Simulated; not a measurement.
# Which axis? Three views of NaI

NaI (space group Cmmm, No. 65); a = 4.665 Å, b = 6.751 Å and c = 4.050 Å. The picture shows the structure after relaxing cell and atoms with LDA.

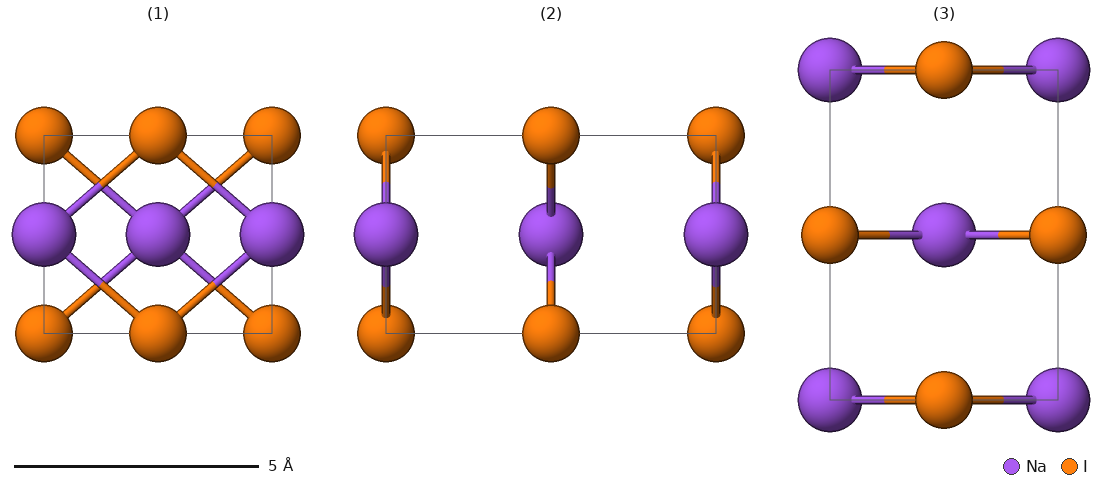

## Exercises

1. Panel (1) looks down which axis?
2. Panel (2) looks down which axis?
3. Panel (3) looks down which axis?

## Answers

1. Down b: its outline is spanned by a and c (4.66 by 4.05 Å), which the scale bar confirms.
2. Down a: its outline is spanned by b and c (6.75 by 4.05 Å), which the scale bar confirms.
3. Down c: its outline is spanned by a and b (4.66 by 6.75 Å), which the scale bar confirms.

Atoms that lie behind one another merge in such a view: the 13 balls drawn show at 9 places down a, 9 places down b and 9 places down c.

This is not the usual form of NaI, which has the space group Fm3̄m.

The run (cell relaxation, LDA, NaI, 4 atoms, k-mesh 6×8×4, cutoff 420 eV) took 35 s on 2 threads of Arm Neoverse V2, shared host.
